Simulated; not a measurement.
**H₄NO₂Si radical: single points with varied inputs**

How do the results and run time of H₄NO₂Si radical respond when the settings are drawn wide?

Method: the settings change from run to run; program: unnamed code, Gaussian basis.

## Step 1: The molecule

An earlier PBE0-D4 in a triple-zeta def2 set relaxation fixed the geometry.

SMILES `N[Si](O)O`, 8 atoms, charge 0, spin multiplicity 2.

Atoms are counted from 1 here; the program's logs count them from 0.

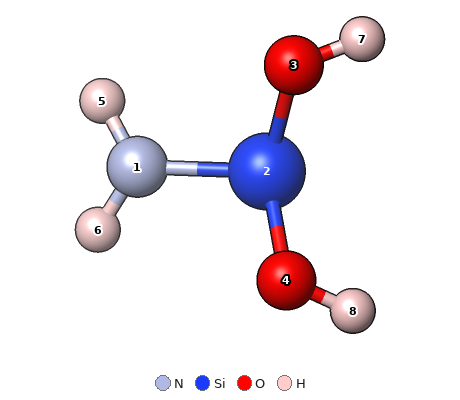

The geometry (nitrogen light blue, silicon blue, oxygen red, hydrogen pink); atoms are numbered from 1 in the order of the file.

## Step 2: wB97/aug-cc-pVTZ

Options: the search for lower states set to off.

Contents of in.yaml:

```yaml
crystal:
  periodic: [false, false, false]
  atoms:
    - {symbol: N, position_ang: [-0.497988, 1.267001, 0.129323]}
    - {symbol: Si, position_ang: [0.096003, -0.243642, -0.376010]}
    - {symbol: O, position_ang: [1.641629, -0.288270, 0.202587]}
    - {symbol: O, position_ang: [-0.956478, -1.334688, 0.277860]}
    - {symbol: H, position_ang: [0.071205, 2.094005, 0.065113]}
    - {symbol: H, position_ang: [-1.483642, 1.467442, 0.110502]}
    - {symbol: H, position_ang: [2.250895, -0.848017, -0.280890]}
    - {symbol: H, position_ang: [-1.029425, -2.171029, -0.184186]}
basis:
  gaussian: {orbitals: aug-cc-pVTZ}
magnetization: {spin_polarized: true, initial_magnetization: 1}
hamiltonian: {xc: {name: wB97}}
scf: {lower_state_search: off}
output: {forces: true}
```

Command:

```console
$ dft run in.yaml --threads 4 --pin off --events-out ev --progress --plain --max-ram 10444MiB
```

Log:

```text
Functional definition: wB97
  name "wB97"
  cite "Chai & Head-Gordon, J. Chem. Phys. 128, 084106 (2008) doi:10.1063/1.2834918"
  cite "Becke, J. Chem. Phys. 107, 8554 (1997) doi:10.1063/1.475007"
  parameter omega = 0.4/bohr
  parameter cx1 = 1.13116
  parameter cx2 = -2.74915
  parameter cx3 = 12.0900
  parameter cx4 = -5.71642
  parameter css1 = -2.55352
  parameter css2 = 11.8926
  parameter css3 = -26.9452
  parameter css4 = 17.0927
  parameter cos1 = 3.99051
  parameter cos2 = -17.0066
  parameter cos3 = 1.07292
  parameter cos4 = 8.88211
  # The coefficients of nought are those of the uniform gas.
  exchange = spin_sum(e_x_unif_sr(omega)*poly(b97_u_x, 1, cx1, cx2, cx3, cx4)) + exact_x_lr(omega)
  correlation = spin_sum(e_c_pw_same_spin*poly(b97_u_same, 1, css1, css2, css3, css4))
      + integral(e_c_pw_opposite_spin*poly(b97_u_opposite, 1, cos1, cos2, cos3, cos4))
these checks for a lower state are left out or cut short: stability, starts, cluster_reference, orbital_swaps, neighbouring_geometries, increment
1233 factors; their error is unknown
555 factors; integrals over basis functions are off by at most 4.1e-5 eV
mean field evaluation 1: about -13519.8249 eV, gradient 5.6e1 eV
mean field evaluation 2: about -13518.7688 eV, gradient 6.0e1 eV
mean field evaluation 4: about -13530.4371 eV, gradient 2.3e0 eV
mean field evaluation 8: about -13530.4725 eV, gradient 6.0e-2 eV
mean field evaluation 16: about -13530.4452 eV, gradient 1.9e-4 eV
mean field -13530.44516249 eV, -497.2346884564 hartree, gradient 6.5e-6 eV, S^2 0.752554; 0 other end points of the search recorded, 0 dependent functions left out
the calculation of the forces begins
reference -13530.44515321 eV, -497.2346881153 hartree; 21, 20 occupied and 259, 260 virtual orbitals, 1233 factors
Total energy: -13530.44515321 eV, -497.2346881153 hartree
Atom 0 at    -0.497988     1.267001     0.129323 Å, force    -0.097990     0.242705     0.006664 eV/Å
Atom 1 at     0.096003    -0.243642    -0.376010 Å, force    -0.076932     0.174400    -0.237959 eV/Å
Atom 2 at     1.641629    -0.288270     0.202587 Å, force     0.395897    -0.108294     0.028838 eV/Å
Atom 3 at    -0.956478    -1.334688     0.277860 Å, force    -0.208070    -0.351856     0.046948 eV/Å
Atom 4 at     0.071205     2.094005     0.065113 Å, force    -0.019325     0.005002     0.012988 eV/Å
Atom 5 at    -1.483642     1.467442     0.110502 Å, force     0.011089     0.017362     0.012025 eV/Å
Atom 6 at     2.250895    -0.848017    -0.280890 Å, force     0.044785     0.029088     0.064054 eV/Å
Atom 7 at    -1.029425    -2.171029    -0.184186 Å, force    -0.049453    -0.008406     0.066441 eV/Å
Dipole moment:     0.019109    -0.072456    -0.359108 e Å
Checks for a lower state left out: stability, starts, cluster_reference, orbital_swaps, neighbouring_geometries, increment
```

Wall time 8.5 s (4 threads of Arm Neoverse V2, shared host); peak memory 0.67 GiB.

Largest force 0.411 eV/Å, dipole 1.76 D, ⟨S²⟩ 0.753.

## Step 3: HF/cc-pVTZ

Set apart from the defaults: multiplicity 4.

Edit in.yaml of step 2 so:

```diff
@@ -12,6 +12,4 @@
 basis:
-  gaussian: {orbitals: aug-cc-pVTZ}
-magnetization: {spin_polarized: true, initial_magnetization: 1}
-hamiltonian: {xc: {name: wB97}}
-scf: {lower_state_search: off}
-output: {forces: true}
+  gaussian: {orbitals: cc-pVTZ}
+magnetization: {spin_polarized: true, initial_magnetization: 3}
+hamiltonian: {xc: {name: HF}}
```

The command is unchanged.

Log:

```text
Functional definition: HF
  name "HF"
  cite "Fock, Z. Phys. 61, 126 (1930) doi:10.1007/BF01340294"
  parent pbe
  exchange = exact_x
  correlation = 0
1246 factors; their error is unknown
mean field evaluation 1: about -13474.2930 eV, gradient 3.4e1 eV
mean field evaluation 2: about -13477.8005 eV, gradient 2.4e1 eV
mean field evaluation 4: about -13480.1033 eV, gradient 1.6e0 eV
mean field evaluation 8: about -13480.2650 eV, gradient 2.1e-1 eV
mean field evaluation 16: about -13474.5207 eV, gradient 3.4e1 eV
mean field evaluation 32: about -13479.7554 eV, gradient 4.7e0 eV
mean field evaluation 64: about -13480.1342 eV, gradient 1.8e0 eV
mean field -13480.49629261 eV, -495.3991013450 hartree, gradient 2.5e-5 eV, S^2 3.761264; 0 other end points of the search recorded, 0 dependent functions left out
reference -13480.49629261 eV, -495.3991013450 hartree; 22, 19 occupied and 158, 161 virtual orbitals, 1246 factors
Total energy: -13480.49629261 eV, -495.3991013450 hartree
```

Wall time 3.8 s (4 threads of Arm Neoverse V2, shared host); peak memory 0.45 GiB.

⟨S²⟩ 3.761.

## Step 4: HSE06/def2-TZVP

This run has restricted open-shell orbitals, density fitting with cc-pVTZ-jkfit, the search for lower states set to full.

Edit in.yaml of step 3 so:

```diff
@@ -12,4 +12,5 @@
 basis:
-  gaussian: {orbitals: cc-pVTZ}
-magnetization: {spin_polarized: true, initial_magnetization: 3}
-hamiltonian: {xc: {name: HF}}
+  gaussian: {orbitals: def2-TZVP, fitting: {mean_field: cc-pVTZ-jkfit}}
+magnetization: {spin_polarized: false, initial_magnetization: 1}
+hamiltonian: {xc: {name: HSE06}}
+scf: {lower_state_search: full}
```

Launched as before.

Log:

```text
Functional definition: HSE06
  name "HSE06"
  cite "Heyd, Scuseria & Ernzerhof, J. Chem. Phys. 118, 8207 (2003) doi:10.1063/1.1564060"
  cite "Krukau, Vydrov, Izmaylov & Scuseria, J. Chem. Phys. 125, 224106 (2006) doi:10.1063/1.2404663"
  cite "Heyd & Scuseria, J. Chem. Phys. 120, 7274 (2004) doi:10.1063/1.1668634"
  cite "Ernzerhof & Perdew, J. Chem. Phys. 109, 3313 (1998) doi:10.1063/1.476928"
  cite "Perdew, Burke & Ernzerhof, Phys. Rev. Lett. 77, 3865 (1996) doi:10.1103/PhysRevLett.77.3865"
  parent pbe
  parameter a = 0.25
  parameter omega = 0.11/bohr
  # The whole range is PBE's own exchange, as in plane waves. The composition of these papers is wPBEh.
  exchange = pbe_x - a*pbe_x_sr(omega) + a*exact_x_sr(omega)
  correlation = pbe_c
478 factors; integrals over basis functions are off by at most 7.0e-1 eV
478 factors; integrals over basis functions are off by at most 1.8e-7 eV
mean field evaluation 1: about -13507.9494 eV, gradient 9.0e1 eV
mean field evaluation 2: about -13507.9523 eV, gradient 9.0e1 eV
mean field evaluation 4: about -13521.2397 eV, gradient 1.6e1 eV
mean field evaluation 8: about -13521.9955 eV, gradient 1.4e-1 eV
mean field evaluation 16: about -13521.9952 eV, gradient 3.3e-5 eV
mean field evaluation 32: about -13371.2681 eV, gradient 1.9e2 eV
mean field evaluation 64: about -13521.9915 eV, gradient 9.9e-2 eV
mean field evaluation 96: about -13521.9873 eV, gradient 1.4e0 eV
mean field -13521.99515065 eV, -496.9241562487 hartree, gradient 3.3e-5 eV, S^2 0.750000; 5 other end points of the search recorded, 0 dependent functions left out
reference -13521.99518800 eV, -496.9241576215 hartree; 21, 20 occupied and 133, 134 virtual orbitals, 478 factors
Total energy: -13521.99518800 eV, -496.9241576215 hartree
```

It took 6.5 s on 4 threads of Arm Neoverse V2, shared host; peak memory 0.44 GiB.

## Step 5: LC-wPBE/STO-3G

This run has charge -1, multiplicity 1.

Edit in.yaml of step 4 so:

```diff
@@ -12,5 +12,4 @@
 basis:
-  gaussian: {orbitals: def2-TZVP, fitting: {mean_field: cc-pVTZ-jkfit}}
-magnetization: {spin_polarized: false, initial_magnetization: 1}
-hamiltonian: {xc: {name: HSE06}}
-scf: {lower_state_search: full}
+  gaussian: {orbitals: STO-3G}
+total_charge: -1
+hamiltonian: {xc: {name: LC-wPBE}}
```

Launched as before.

Log:

```text
Functional definition: LC-wPBE
  name "LC-wPBE"
  cite "Vydrov & Scuseria, J. Chem. Phys. 125, 234109 (2006) doi:10.1063/1.2409292"
  cite "Heyd & Scuseria, J. Chem. Phys. 120, 7274 (2004) doi:10.1063/1.1668634"
  cite "Ernzerhof & Perdew, J. Chem. Phys. 109, 3313 (1998) doi:10.1063/1.476928"
  cite "Perdew, Burke & Ernzerhof, Phys. Rev. Lett. 77, 3865 (1996) doi:10.1103/PhysRevLett.77.3865"
  parent pbe
  parameter omega = 0.4/bohr
  exchange = pbe_x_sr(omega) + exact_x_lr(omega)
  correlation = pbe_c
362 factors; integrals over basis functions are off by at most 2.3e-5 eV
147 factors; integrals over basis functions are off by at most 3.0e-6 eV
mean field evaluation 1: about -13344.1752 eV, gradient 1.7e1 eV
mean field evaluation 2: about -13345.0610 eV, gradient 6.2e0 eV
mean field evaluation 4: about -13345.1690 eV, gradient 1.6e-1 eV
mean field evaluation 8: about -13345.1285 eV, gradient 3.5e-3 eV
mean field -13345.12846818 eV, -490.4244255528 hartree, gradient 1.3e-5 eV, S^2 0.000000; 0 other end points of the search recorded, 0 dependent functions left out
reference -13345.12846819 eV, -490.4244255529 hartree; 21, 21 occupied and 7, 7 virtual orbitals, 362 factors
Total energy: -13345.12846819 eV, -490.4244255529 hartree
```

Run time: 0.35 s. Hardware: 4 threads of Arm Neoverse V2, shared host.

## Step 6: r2SCAN/pcseg-2

Edit in.yaml of step 5 so:

```diff
@@ -12,4 +12,5 @@
 basis:
-  gaussian: {orbitals: STO-3G}
-total_charge: -1
-hamiltonian: {xc: {name: LC-wPBE}}
+  gaussian: {orbitals: pcseg-2}
+magnetization: {spin_polarized: true, initial_magnetization: 1}
+hamiltonian: {xc: {name: r2SCAN}}
+output: {forces: true}
```

The command is unchanged.

Log:

```text
Functional definition: r2SCAN
  name "r2SCAN"
  cite "Furness, Kaplan, Ning, Perdew & Sun, J. Phys. Chem. Lett. 11, 8208 (2020) doi:10.1021/acs.jpclett.0c02405"
  cite "Furness, Kaplan, Ning, Perdew & Sun, J. Phys. Chem. Lett. 11, 9248 (2020) doi:10.1021/acs.jpclett.0c03077"
  parent r2scan
  parameter k0 = 0.174
  parameter k1 = 0.065
  parameter a1 = 4.9479
  exchange = r2scan_x(k0 = k0, k1 = k1, a1 = a1)
  correlation = r2scan_c
926 factors; their error is unknown
mean field evaluation 1: about -13511.2607 eV, gradient 7.2e1 eV
mean field evaluation 2: about -13459.0888 eV, gradient 1.3e2 eV
mean field evaluation 4: about -13528.6273 eV, gradient 4.0e0 eV
mean field evaluation 8: about -13528.7018 eV, gradient 1.8e-1 eV
mean field evaluation 16: about -13528.6579 eV, gradient 1.1e-3 eV
mean field -13528.65793277 eV, -497.1690089755 hartree, gradient 8.9e-5 eV, S^2 0.752868; 0 other end points of the search recorded, 0 dependent functions left out
the calculation of the forces begins
reference -13528.65794821 eV, -497.1690095431 hartree; 21, 20 occupied and 159, 160 virtual orbitals, 926 factors
Total energy: -13528.65794821 eV, -497.1690095431 hartree
Atom 0 at    -0.497988     1.267001     0.129323 Å, force     0.013549    -0.032853     0.024285 eV/Å
Atom 1 at     0.096003    -0.243642    -0.376010 Å, force    -0.013356     0.028698    -0.070600 eV/Å
Atom 2 at     1.641629    -0.288270     0.202587 Å, force     0.016840    -0.013904     0.006497 eV/Å
Atom 3 at    -0.956478    -1.334688     0.277860 Å, force    -0.001946    -0.021629     0.007541 eV/Å
Atom 4 at     0.071205     2.094005     0.065113 Å, force    -0.028894     0.021423     0.000193 eV/Å
Atom 5 at    -1.483642     1.467442     0.110502 Å, force     0.005909     0.035586    -0.000905 eV/Å
Atom 6 at     2.250895    -0.848017    -0.280890 Å, force     0.025386    -0.000234     0.016013 eV/Å
Atom 7 at    -1.029425    -2.171029    -0.184186 Å, force    -0.017488    -0.017087     0.016975 eV/Å
Dipole moment:     0.021290    -0.078582    -0.369575 e Å
```

Run time: 4.3 s. Hardware: 4 threads of Arm Neoverse V2, shared host; peak memory 0.27 GiB.

Largest force 0.077 eV/Å, dipole 1.82 D, ⟨S²⟩ 0.753.

(Continued in part 2 of 2.)
